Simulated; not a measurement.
## Mg2Ge (Fm-3m): free strain along [001] against strain, fitted and tested on a withheld row

The database entry behind the starting cell differs from later determinations by our own check (0.1 to 0.3 % short, probably kX units), so it need not match the best structure at ambient conditions.

System: Mg2Ge (Fm-3m), 2 Mg and 1 Ge in the cell. From the study “Mg2Ge (Fm-3m): modes against biaxial strain in the (001) plane”.

Method: DFT PBEsol, scalar-relativistic, plane waves, PAW; PAW set soft_1. Settings shared by all rows: cutoff 420 eV, Gaussian occupations, smearing width 0.01 eV. The PAW files were made for PBE; the program adapts parts of them to the functional of the run, but their partial waves stay those of PBE, an approximation that was not tested in this session. Only the zone centre was solved, so an instability at another wavevector cannot show here.

Stress is positive in compression; energies are extrapolated to zero smearing, and E0 is that at rest; the edges not held and the atoms are relaxed in each cell; all runs use 12×12×12 k points and Gaussian smearing of 0.01 eV.

Results; the value marked ? is withheld:

```csv
strain (%),free strain along [001] (%)
-4,1.735
-3,1.279
-2,0.841
-1,0.410
0,0.000
1,-0.384
2,-0.766
3,?
4,-1.453
```

Fit the rows given and predict the free strain along [001] at strain = 3 %.

**Law.** A free edge answers a strain in proportion at first, so a cubic holds the ratio and its change. In symbols, y = c0 + c1 x + c2 x² + c3 x³, both in %, with free strain along [001] in %.

**Fit.** Least squares on 8 rows gives c0 = 0.0028387, c1 = -0.40106, c2 = 0.0086346 and c3 = 1.5710e-4.

```csv
strain (%),computed,fit,computed − fit
-4,1.735,1.7352,-0.0002
-3,1.279,1.2795,-0.0005
-2,0.841,0.8382,0.0028
-1,0.410,0.4124,-0.0024
0,0.000,0.0028,-0.0028
1,-0.384,-0.3894,0.0054
2,-0.766,-0.7635,-0.0025
4,-1.453,-1.4532,0.0002
```

At zero strain the ratio is −c1 = 0.401, which for a (001) plane of a cubic crystal is 2 C12/C11.

**Prediction.** At strain = 3 % the law predicts -1.1184 %. The computed value is -1.118 %, within one unit of its last digit of the prediction. The row lies between fitted rows, so this is an interpolation. The miss is of the size of the rounding of the printed values.

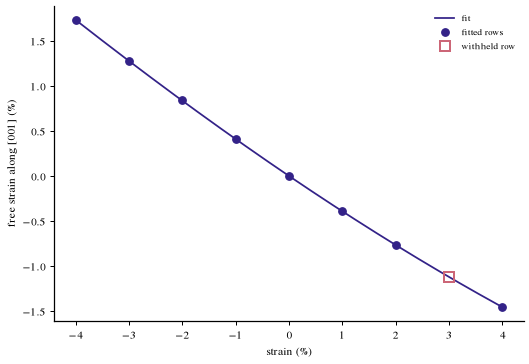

The rows, the fitted law and the withheld row.

Wall times in the study that this comes from, which may hold more runs than are used here (PBEsol, Mg2Ge, 3 atoms, cutoff 420 eV), all on 4 threads of AMD EPYC 9R14 (Zen 4), shared host:

| run | k-mesh | runs | wall time |
| --- | --- | --- | --- |
| cell relaxation | 10×10×10 | 1 | 2.3 s |
| cell relaxation | 12×12×12 | 9 | 2 to 7.9 s each |
| DFPT phonons | 12×12×12 | 9 | 9.7 to 30 s each |

[Logs are printed without paths, hosts, clocks, repeated set-up lines and the standing remarks that a program may print on its own settings, such as how far it seeks lower states.]

[Hosts, paths, dates, database ids (printed as entryN), source tags and the programs' standing remarks are cut or masked in the printed files.]
